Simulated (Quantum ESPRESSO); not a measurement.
# GaP and GaAs: how the bands change down the column

GaP and GaAs in one structure type (F4̄3m), both from a PBE calculation by Quantum ESPRESSO. They differ in one element alone, P and As, which stand in one column of the periodic table. Each panel has its zero at its own valence-band top.

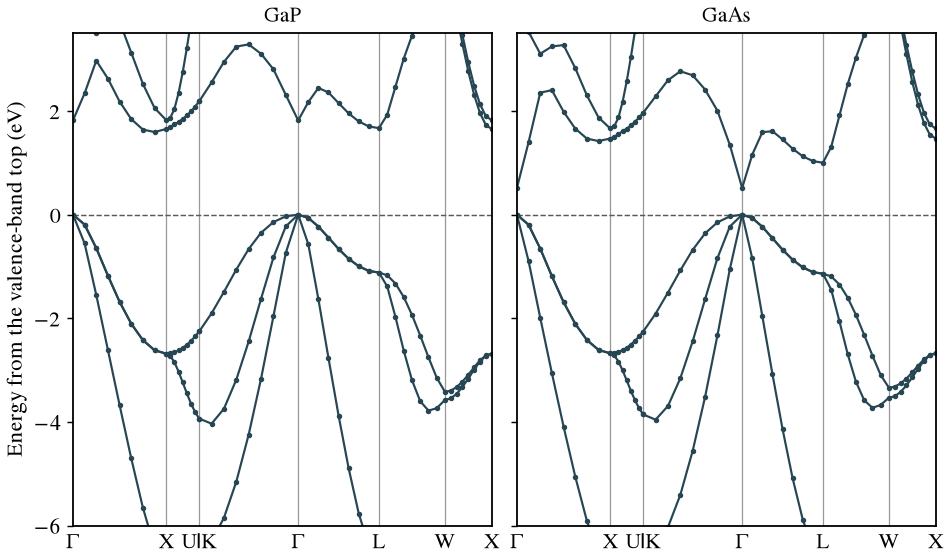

| compound | a (Å) | gap on the path (eV) | kind | valence top | conduction bottom |
| --- | --- | --- | --- | --- | --- |
| GaP | 5.45 | 1.59 | indirect | Γ | between X and Γ (about 12 % of the way from X) |
| GaAs | 5.65 | 0.51 | direct | Γ | Γ |

From GaP to GaAs the gap falls, from 1.59 to 0.51 eV. GaP is indirect and GaAs is direct. Spin–orbit coupling is left out, which matters most for the heaviest of them.

Wall times in the study that this comes from, which may hold more runs than are used here (Quantum ESPRESSO's pw.x, PBE, 2 atoms), on shared hosts:

| run | formula | k-mesh | cutoff | hardware | wall time |
| --- | --- | --- | --- | --- | --- |
| SCF | GaP | 6×6×6 | 72 Ry | 4 MPI ranks of Arm Neoverse V1 | 3.5 s |
| bands at fixed density | GaP | – | 72 Ry | 4 MPI ranks of Arm Neoverse V1 | 3.8 s |
| SCF | GaAs | 6×6×6 | 76 Ry | 4 MPI ranks of Arm Neoverse N1 | 11 s |
| bands at fixed density | GaAs | – | 76 Ry | 4 MPI ranks of Arm Neoverse N1 | 10 s |

Each time is that of one step. Some steps read the files of earlier runs, which need not all be listed here.

[This study's Quantum ESPRESSO runs used version 7.5.]
